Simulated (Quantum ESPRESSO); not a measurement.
# TiS2 (P-3m1): the S K absorption edge, part 3 of 4

Aim: the near-edge shape at the S K edge of TiS2 (P-3m1), and what the core hole does to it.

Quantum ESPRESSO 7.5; X-ray absorption near-edge structure, plane-wave PAW LDA, one-electron final states by a Lanczos continued fraction.

So far. Step 2 (Ground state of the crystal): The mesh shows no gap, so the system is treated as a metal and the core electron is put at the Fermi level (neutral cell). Step 3 (Spectrum without a core hole, S atom 2): Main maxima below 24 eV (height): 1.5 eV (1.40), 3.3 eV (2.07), 9.6 eV (1.39), 11.6 eV (1.64), 21.5 eV (1.30) and 23.0 eV (1.25).

The database entry behind the starting cell is an old determination (1949), so it need not match the best structure at ambient conditions.

**8. Spectrum with XCH, S atom 2**

The Lanczos recursion gives the spectrum without computing empty bands; each polarisation needs a run of its own on the full k mesh. xe0 is set between filled and empty states, and states below it are cut, here at the Fermi level, which holds the excited electron. The file of filecore holds the core orbital, taken from the hole-free data set.

xspectra.in

```
&input_xspectra
   calculation='xanes_dipole', edge='K'
   prefix='x', outdir='tmp', xiabs=2, xe0=7.9204
   xonly_plot=.false., x_save_file='xanes.sav'
   xniter=3000, xcheck_conv=20, xerror=0.005
   xcoordcrys=.false., xepsilon(1)=1, xepsilon(2)=0, xepsilon(3)=0
/
&plot
   xnepoint=413, xemin=-10, xemax=45, terminator=.true., cut_occ_states=.true.
   xgamma=0.4
/
&pseudos
   filecore='../S.wfc'
/
&cut_occ
   cut_desmooth=0.1, cut_stepl=0.05, cut_stepu=0.05, cut_ierror=1e-5
/
6 6 6 0 0 0
```

xspectra_1.in, as its differences from xspectra.in of step 8:

```diff
@@ -5,3 +5,3 @@
    xniter=3000, xcheck_conv=20, xerror=0.005
-   xcoordcrys=.false., xepsilon(1)=1, xepsilon(2)=0, xepsilon(3)=0
+   xcoordcrys=.false., xepsilon(1)=0, xepsilon(2)=0, xepsilon(3)=1
 /
```

On the command line:

```console
> OMP_NUM_THREADS=1 mpirun --oversubscribe --bind-to none -np 4 xspectra.x -nk 4 -in xspectra.in > xspectra.out
```

The program printed:

```text
     [... banner and references ...]
Reading input_file

     calculation: xanes_dipole

     xepsilon  [cartesian coordinates]:   1.000000   0.000000   0.000000

     xonly_plot: FALSE
        => complete calculation: Lanczos + spectrum plot

     filecore (core-wavefunction file): ../S.wfc

     main plot parameters:
        cut_occ_states: TRUE
        gamma_mode:  constant
        -> using xgamma [eV]:  0.40
        xemin [eV]: -10.00
        xemax [eV]:  45.00
        xnepoint:  413
        xe0 [eV]:   7.920400 (energy zero read in input file)

     WARNING: variable ef_r is obsolete

                      Reading SCF save directory: x.save

     tmp/x.save/

     Exchange-correlation= PZ
                           (   1   1   0   0   0   0   0)

     G-vector sticks info

                           Getting the Fermi energy

     From SCF save directory:
        ehomo [eV]:    8.2819 (highest occupied level)
        elumo [eV]:    8.2965 (lowest occupied level)
        ef    [eV]:    8.2819

     -> ef (in eV) will be written in x_save_file

                           Energy zero of the spectrum

     -> ef will NOT be used as energy zero of the spectrum
       (because xe0 read in input file)

     G-vector sticks info

     bravais-lattice index     =            0
     lattice parameter (alat)  =      11.1678  a.u.
     unit-cell volume          =    1162.4125 (a.u.)^3
     number of atoms/cell      =            9
     number of atomic types    =            3
     number of electrons       =        73.00
     number of Kohn-Sham states=           45
     kinetic-energy cutoff     =      52.0000  Ry
     charge density cutoff     =     560.0000  Ry
     Exchange-correlation= PZ
                           (   1   1   0   0   0   0   0)

     celldm(1)=  11.167823  celldm(2)=   0.000000  celldm(3)=   0.000000
     celldm(4)=   0.000000  celldm(5)=   0.000000  celldm(6)=   0.000000

     crystal axes: (cart. coord. in units of alat)
               a(1) = (   0.000000  -1.000000   0.000000 )
               a(2) = (   0.866025  -0.500000   0.000000 )
               a(3) = (  -0.288675   0.500000   0.963661 )

     reciprocal axes: (cart. coord. in units 2 pi/alat)
               b(1) = ( -0.577350 -1.000000  0.345903 )
               b(2) = (  1.154701  0.000000  0.345903 )
               b(3) = (  0.000000  0.000000  1.037710 )

     PseudoPot. #1 for Ti:     Pseudo is Projector augmented-wave + core cor, Zval = 12.0

     ../pp/S.lda-nl-kjpaw-1sch.UPF
     Pseudo is Projector augmented-wave + core cor, Zval =  7.0
     Shape of augmentation charge: PSQ
     Using radial grid of 1151 points,  4 beta functions with:
                l(1) =   0
                l(2) =   0
                l(3) =   1
                l(4) =   1
     Q(r) pseudized with 0 coefficients

     ../pp/S.lda-nl-kjpaw.UPF
     Pseudo is Projector augmented-wave + core cor, Zval =  6.0
     Shape of augmentation charge: PSQ
     Using radial grid of 1151 points,  4 beta functions with:
                l(1) =   0
                l(2) =   0
                l(3) =   1
                l(4) =   1
     Q(r) pseudized with 0 coefficients

     atomic species   valence    mass     pseudopotential
     Ti               12.00     1.00000     Ti( 1.00)
     S0                7.00     1.00000     S ( 1.00)
     S                 6.00     1.00000     S ( 1.00)

      3 Sym. Ops. (no inversion) found

   Cartesian axes

     site n.     atom                  positions (alat units)
         1        Ti     tau(   1) = (   0.0000000   0.0000000   0.0000000  )
         2        Ti     tau(   2) = (   0.2886751  -0.5000000   0.0000000  )
         3        Ti     tau(   3) = (   0.5773503  -1.0000000   0.0000000  )
         4        S0     tau(   4) = (   0.2886751  -0.8333333   0.7227454  )
         5        S      tau(   5) = (   0.5773503  -0.3333333   0.7227454  )
         6        S      tau(   6) = (   0.0000000  -0.3333333   0.7227454  )
         7        S      tau(   7) = (  -0.0000000  -0.6666667   0.2409151  )
         8        S      tau(   8) = (   0.2886751  -0.1666667   0.2409151  )
         9        S      tau(   9) = (   0.5773503  -0.6666667   0.2409151  )

     number of k points=   216  Marzari-Vanderbilt smearing, width (Ry)=  0.0150

     Number of k-points >= 100: set verbosity='high' to print them.

     Dense  grid:   260181 G-vectors     FFT dimensions: (  90,  90,  96)

     Smooth grid:    58993 G-vectors     FFT dimensions: (  54,  54,  60)

     The potential is recalculated from file :
     tmp/x.save/charge-density

     Starting wfcs are   54 atomic wfcs
     Checking if some PAW data can be deallocated...

               Reading core wavefunction file for the absorbing atom

     ../S.wfc successfully read

                              Attributing the PAW radii
                     for the absorbing atom [units: Bohr radius]

        PAW proj 1: r_paw(l= 0)= 2.55  (1.5*r_cut)
        PAW proj 2: r_paw(l= 0)= 2.55  (1.5*r_cut)
        PAW proj 3: r_paw(l= 1)= 2.55  (1.5*r_cut)
        PAW proj 4: r_paw(l= 1)= 2.55  (1.5*r_cut)

        NB: The calculation will not necessary use all these r_paw values.
            - For a edge in the electric-dipole approximation,
              only the r_paw(l=1) values are used.
            - For a K edge in the electric-quadrupole approximation,
              only the r_paw(l=2) values are used.

            - For a L2 or L3 edge in the electric-quadrupole approximation,

              all projectors (s, p and d) are used.

     init_gipaw_1: projectors nearly linearly dependent:
     ntyp =  1, l/n1/n2 =  2 2 1  0.99072326

                          Starting XANES calculation
                     in the electric dipole approximation

     Method of calculation based on the Lanczos recursion algorithm
        - STEP 1: Construction of a kpoint-dependent Lanczos basis,
          in which the Hamiltonian is tridiagonal (each 'iter'
          corresponds to the calculation of one more Lanczos vector)
        - STEP 2: Calculation of the cross-section as a continued fraction
          averaged over the k-points.

     ... Begin STEP 1 ...

        Radial transition matrix element(s) used in the calculation of the
        initial vector of the Lanczos basis (|tilde{phi}_abs> normalized)
        | For PAW proj. (l=1) #1: radial matrix element =   0.020214495
        | For PAW proj. (l=1) #2: radial matrix element =   0.028470800

NB: the    54 k-point are not all listed below because npool=  4
        |-------------------------------------------------------------
        ! k-point #     1:  ( 0.0000,  0.0000,  0.0000),  0.0093,   1
        |-------------------------------------------------------------
 okvan= T
        |   Norm of the initial Lanczos vector: 0.19090208E-01
        |   Estimated error at iter     20:   1.00586952
        |   Estimated error at iter     40:   0.55272439
        |   Estimated error at iter     60:   0.29358899
        |   Estimated error at iter     80:   0.19190096
        |   Estimated error at iter    100:   0.17727719
[...]
!   => CONVERGED at iter    360 with error=  0.00487540
        |-------------------------------------------------------------
        ! k-point #     2:  ( 0.0000,  0.0000,  0.1730),  0.0093,   1
        |-------------------------------------------------------------
 okvan= T
        |   Norm of the initial Lanczos vector: 0.19090585E-01
[...]
!   => CONVERGED at iter    480 with error=  0.00445493
        |-------------------------------------------------------------
     [... 51 further k-points ...]
        ! k-point #    54:  ( 0.2887, -0.1667,  1.0377),  0.0093,   1
        |-------------------------------------------------------------
 okvan= T
        |   Norm of the initial Lanczos vector: 0.19090448E-01
[...]
|   Estimated error at iter    480:   0.00866672
        |   Estimated error at iter    500:   0.00868417
        |   Estimated error at iter    520:   0.00579417
        !   => CONVERGED at iter    540 with error=  0.00387051

     Results of STEP 1 successfully written in x_save_file
     x_save_file name:
     ->  xanes.sav
     x_save_file version:  2

     ... End STEP 1 ...

     ... Begin STEP 2 ...

     The spectrum is calculated using the following parameters:
        xe0 [eV]:    7.9204
        the occupied states are elimintate from the spectrum
        xemin [eV]: -10.00
        xemax [eV]:  45.00
        xnepoint:  413
        constant broadening parameter [eV]:    0.400
        Core level energy [eV]:  -2472.
         (from electron binding energy of neutral atoms in X-ray data booklet)

     Cross-section successfully written in xanes.dat

     ... End STEP 2 ...

                                END JOB XSpectra
```

It took 3.9 min on 4 MPI ranks of Intel Xeon 6975P-C (Granite Rapids), shared host; peak memory 0.33 GiB.

The S K spectrum, S atom 2, excited-electron core hole (neutral cell) (energy from the energy zero of the input (xe0, at the border of filled and empty states); intensity scaled to a mean of 1 over the first 20 eV; the points at xe0, where the cut of filled states can leave a spike, are interpolated; polarised curves are means over the symmetry-equivalent atoms):

| E (eV) | isotropic | ε ⊥ c | ε ∥ c |
| --- | --- | --- | --- |
| -2.0 | 0.06 | 0.06 | 0.06 |
| -0.5 | 0.20 | 0.21 | 0.19 |
| 1.0 | 1.10 | 1.21 | 0.88 |
| 2.5 | 1.46 | 1.59 | 1.20 |
| 4.0 | 0.45 | 0.38 | 0.57 |
| 5.5 | 0.30 | 0.26 | 0.36 |
| 7.0 | 0.93 | 0.88 | 1.02 |
| 8.5 | 1.48 | 1.54 | 1.36 |
| 10.0 | 1.59 | 1.70 | 1.38 |
| 11.5 | 1.31 | 1.30 | 1.34 |
| 13.0 | 0.93 | 0.96 | 0.85 |
| 14.5 | 0.78 | 0.81 | 0.72 |
| 16.0 | 0.92 | 0.92 | 0.90 |
| 17.5 | 1.04 | 1.03 | 1.06 |
| 19.0 | 1.07 | 1.01 | 1.17 |
| 20.5 | 1.28 | 1.28 | 1.27 |
| 22.0 | 1.22 | 1.29 | 1.08 |
| 23.5 | 0.81 | 0.81 | 0.79 |
| 25.0 | 0.78 | 0.75 | 0.84 |
| 26.5 | 0.87 | 0.93 | 0.76 |
| 28.0 | 0.85 | 0.87 | 0.81 |
| 29.5 | 0.79 | 0.81 | 0.75 |
| 31.0 | 0.86 | 0.80 | 0.98 |

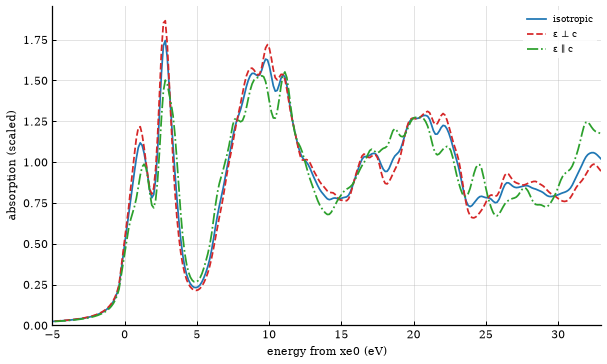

The S K edge, S atom 2, excited-electron core hole (neutral cell): main maxima at 2.8, 9.8 and 11.0 eV.

Main maxima below 24 eV (height): 1.1 eV (1.12), 2.8 eV (1.74), 9.8 eV (1.63), 11.0 eV (1.54), 20.8 eV (1.29) and 22.0 eV (1.22). 

The total-energy difference is 2473.22 eV. One term is added: -16.82 eV, since the hole is spin-paired here and a spin-polarised one costs that much less in the free atom (computed apart). The photon energy is then 2456.39 eV. The functional leaves an error in such absolute values: in the free atom LDA prices this hole 9.1 eV below PBE (computed apart), and PBE is itself good to a few eV.

**9. Another broadening**

The final state's lifetime shortens with energy, so measured features broaden above the edge; the saved Lanczos coefficients are redrawn with a width that grows.

xspectra_plot.in

```
&input_xspectra
   calculation='xanes_dipole', edge='K'
   prefix='x', outdir='tmp', xiabs=2, xe0=7.9204
   xonly_plot=.true., x_save_file='xanes.sav'
   xniter=3000, xcheck_conv=20, xerror=0.005
   xcoordcrys=.false., xepsilon(1)=1, xepsilon(2)=0, xepsilon(3)=0
/
&plot
   xnepoint=413, xemin=-10, xemax=45, terminator=.true., cut_occ_states=.true.
   gamma_mode='variable', gamma_energy(1)=4, gamma_energy(2)=25, gamma_value(1)=0.3, gamma_value(2)=2.5
/
&pseudos
   filecore='../S.wfc'
/
&cut_occ
   cut_desmooth=0.1, cut_stepl=0.05, cut_stepu=0.05, cut_ierror=1e-5
/
6 6 6 0 0 0
```

On the command line:

```console
> OMP_NUM_THREADS=1 xspectra.x -in xspectra_plot.in > xspectra_plot.out
```

The program printed:

```text
     [... banner and references ...]
Reading input_file
     -------------------------------------------------------------------------

     calculation: xanes_dipole

     xonly_plot: TRUE
        => only the spectrum plot

     main plot parameters:
        cut_occ_states: TRUE
        gamma_mode:  variable
        -> first, constant up to point ( 4.00, 0.30) [eV]
        -> then, linear up to point (25.00, 2.50) [eV]
        -> finally, constant up to xemax
        xemin [eV]: -10.00
        xemax [eV]:  45.00
        xnepoint:  413
[...]
xemin [eV]: -10.00
        xemax [eV]:  45.00
        xnepoint:  413
        energy-dependent broadening parameter:
         -> first, constant up to point ( 4.00, 0.30) [eV]
         -> then, linear up to point (25.00, 2.50) [eV]
         -> finally, constant up to xemax
        Core level energy [eV]:  -2472.
         (from electron binding energy of neutral atoms in X-ray data booklet)

     Cross-section successfully written in xanes.dat

     -------------------------------------------------------------------------
                                END JOB XSpectra
     -------------------------------------------------------------------------
[key lines of the parts left out:]
Fermi level [eV]:   8.2819
```

It took 5.9 s on 1 MPI rank; peak memory 0.05 GiB.

With a Lorentzian half width 0.3 eV up to 4 eV, rising linearly to 2.5 eV at 25 eV, the maxima are 1.1 eV (1.24), 2.8 eV (2.06), 9.6 eV (1.45) and 20.3 eV (1.08).

**10. Another broadening**

The saved Lanczos coefficients are redrawn with another constant width, to see how the features depend on it.

Edit xspectra_plot.in of step 9 so:

```diff
@@ -9,3 +9,3 @@
    xnepoint=413, xemin=-10, xemax=45, terminator=.true., cut_occ_states=.true.
-   gamma_mode='variable', gamma_energy(1)=4, gamma_energy(2)=25, gamma_value(1)=0.3, gamma_value(2)=2.5
+   xgamma=0.15
 /
```

The program printed:

```text
     [... banner and references ...]
Reading input_file
     -------------------------------------------------------------------------

     calculation: xanes_dipole

     xonly_plot: TRUE
        => only the spectrum plot

     main plot parameters:
        cut_occ_states: TRUE
        gamma_mode:  constant
        -> using xgamma [eV]:  0.15
        xemin [eV]: -10.00
        xemax [eV]:  45.00
        xnepoint:  413
        xe0 [eV]:   7.920400 (energy zero read in input file)

     WARNING: variable ef_r is obsolete

[...]
Using the following parameters:
        xe0 [eV]:    7.9204
        the occupied states are elimintate from the spectrum
        xemin [eV]: -10.00
        xemax [eV]:  45.00
        xnepoint:  413
        constant broadening parameter [eV]:    0.150
        Core level energy [eV]:  -2472.
         (from electron binding energy of neutral atoms in X-ray data booklet)

     Cross-section successfully written in xanes.dat

     -------------------------------------------------------------------------
                                END JOB XSpectra
     -------------------------------------------------------------------------
[key lines of the parts left out:]
Fermi level [eV]:   8.2819
```

It took 5.9 s on 1 MPI rank; peak memory 0.05 GiB.

With a Lorentzian half width 0.15 eV, the maxima are 1.1 eV (1.45), 2.8 eV (2.71), 8.8 eV (1.68), 9.8 eV (1.88), 11.1 eV (1.78) and 21.1 eV (1.38).

**11. Spectrum with XCH, other settings, S atom 2**

Another set-up is tried: terminator from yes to no and limit of Lanczos steps from 3000 to 60.

xspectra.in

```
&input_xspectra
   calculation='xanes_dipole', edge='K'
   prefix='x', outdir='tmp', xiabs=2, xe0=7.9204
   xonly_plot=.false., x_save_file='xanes.sav'
   xniter=60, xcheck_conv=20, xerror=0.005
   xcoordcrys=.false., xepsilon(1)=1, xepsilon(2)=0, xepsilon(3)=0
/
&plot
   xnepoint=413, xemin=-10, xemax=45, terminator=.false., cut_occ_states=.true.
   xgamma=0.4
/
&pseudos
   filecore='../S.wfc'
/
&cut_occ
   cut_desmooth=0.1, cut_stepl=0.05, cut_stepu=0.05, cut_ierror=1e-5
/
3 3 3 0 0 0
```

On the command line:

```console
> OMP_NUM_THREADS=1 mpirun --oversubscribe --bind-to none -np 4 xspectra.x -nk 4 -in xspectra.in > xspectra.out
```

The program printed:

```text
     [... banner and references ...]
Reading input_file

     calculation: xanes_dipole

     xepsilon  [cartesian coordinates]:   1.000000   0.000000   0.000000

     xonly_plot: FALSE
        => complete calculation: Lanczos + spectrum plot

     filecore (core-wavefunction file): ../S.wfc

     main plot parameters:
        cut_occ_states: TRUE
        gamma_mode:  constant
        -> using xgamma [eV]:  0.40
        xemin [eV]: -10.00
        xemax [eV]:  45.00
        xnepoint:  413
        xe0 [eV]:   7.920400 (energy zero read in input file)

[...]
Results of STEP 1 successfully written in x_save_file
     x_save_file name:
     ->  xanes.sav
     x_save_file version:  2

     ... End STEP 1 ...

     ... Begin STEP 2 ...

     The spectrum is calculated using the following parameters:
        xe0 [eV]:    7.9204
        the occupied states are elimintate from the spectrum
        xemin [eV]: -10.00
        xemax [eV]:  45.00
        xnepoint:  413
        constant broadening parameter [eV]:    0.400
        Core level energy [eV]:  -2472.
         (from electron binding energy of neutral atoms in X-ray data booklet)

     Cross-section successfully written in xanes.dat

     ... End STEP 2 ...

                                END JOB XSpectra
```

It took 10 s on 4 MPI ranks; peak memory 0.33 GiB.

The run stopped without converging, so none of its numbers is a property of the system.

The fault put into the input: a short continued fraction without a terminator.

The first core-hole run, which has the sound setting, is the one that is kept.

**12. Spectrum with XCH, other settings, S atom 2**

This attempt departs from the first core-hole run: k mesh from sound to 1×1×1.

xspectra.in

```
&input_xspectra
   calculation='xanes_dipole', edge='K'
   prefix='x', outdir='tmp', xiabs=2, xe0=7.9204
   xonly_plot=.false., x_save_file='xanes.sav'
   xniter=3000, xcheck_conv=20, xerror=0.005
   xcoordcrys=.false., xepsilon(1)=1, xepsilon(2)=0, xepsilon(3)=0
/
&plot
   xnepoint=413, xemin=-10, xemax=45, terminator=.true., cut_occ_states=.true.
   xgamma=0.4
/
&pseudos
   filecore='../S.wfc'
/
&cut_occ
   cut_desmooth=0.1, cut_stepl=0.05, cut_stepu=0.05, cut_ierror=1e-5
/
1 1 1 0 0 0
```

On the command line:

```console
> OMP_NUM_THREADS=1 mpirun --oversubscribe --bind-to none -np 4 xspectra.x -in xspectra.in > xspectra.out
```

The program printed:

```text
     [... banner and references ...]
Reading input_file

     calculation: xanes_dipole

     xepsilon  [cartesian coordinates]:   1.000000   0.000000   0.000000

     xonly_plot: FALSE
        => complete calculation: Lanczos + spectrum plot

     filecore (core-wavefunction file): ../S.wfc

     main plot parameters:
        cut_occ_states: TRUE
        gamma_mode:  constant
        -> using xgamma [eV]:  0.40
        xemin [eV]: -10.00
        xemax [eV]:  45.00
        xnepoint:  413
        xe0 [eV]:   7.920400 (energy zero read in input file)

[...]
Results of STEP 1 successfully written in x_save_file
     x_save_file name:
     ->  xanes.sav
     x_save_file version:  2

     ... End STEP 1 ...

     ... Begin STEP 2 ...

     The spectrum is calculated using the following parameters:
        xe0 [eV]:    7.9204
        the occupied states are elimintate from the spectrum
        xemin [eV]: -10.00
        xemax [eV]:  45.00
        xnepoint:  413
        constant broadening parameter [eV]:    0.400
        Core level energy [eV]:  -2472.
         (from electron binding energy of neutral atoms in X-ray data booklet)

     Cross-section successfully written in xanes.dat

     ... End STEP 2 ...

                                END JOB XSpectra
```

Wall time 5.6 s (4 MPI ranks); peak memory 0.26 GiB.

The run finished. A setting was moved off its sound value on purpose, so it serves as a test and not as the result.

The fault put into the input: the spectrum is summed over the zone centre alone.

Against the first run the r.m.s. difference is 54 %. Another feature, at 9.4 eV (2.96), becomes the highest below 16 eV; the one at 2.8 eV (1.74) is now at 2.9 eV (2.76).

| E (eV) | first run | this run |
| --- | --- | --- |
| -2.0 | 0.06 | 0.05 |
| -0.5 | 0.20 | 0.11 |
| 1.0 | 1.10 | 0.72 |
| 2.5 | 1.46 | 1.53 |
| 4.0 | 0.45 | 0.39 |
| 5.5 | 0.30 | 0.22 |
| 7.0 | 0.93 | 0.96 |
| 8.5 | 1.48 | 0.87 |
| 10.0 | 1.59 | 2.02 |
| 11.5 | 1.31 | 0.91 |
| 13.0 | 0.93 | 1.67 |
| 14.5 | 0.78 | 0.38 |
| 16.0 | 0.92 | 0.91 |
| 17.5 | 1.04 | 1.10 |
| 19.0 | 1.07 | 1.47 |
| 20.5 | 1.28 | 2.04 |
| 22.0 | 1.22 | 2.37 |
| 23.5 | 0.81 | 0.91 |
| 25.0 | 0.78 | 0.35 |
| 26.5 | 0.87 | 0.35 |
| 28.0 | 0.85 | 0.67 |
| 29.5 | 0.79 | 0.60 |
| 31.0 | 0.86 | 0.38 |

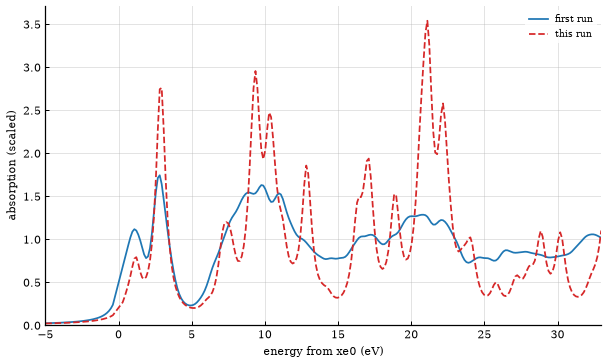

This run beside the first core-hole run.

(Continued in part 4 of 4.)

[Banner, clock and machine lines of the logs are left out without a mark of their own.]

[Logs are printed without paths, hosts, clocks, repeated set-up lines and the standing remarks that a program may print on its own settings, such as how far it seeks lower states.]

[Hosts, paths, dates, database ids (printed as entryN), source tags and the programs' standing remarks are cut or masked in the printed files.]

[Lists of maxima count a maximum above −3 eV only where it reaches 4 % of the highest in the window and stands out from its surroundings by 2 % of it (1.5 % where it reaches 55 %); shoulders and weaker maxima are passed over, and of the rest the first, up to two pre-edge ones and the few strongest are named.]
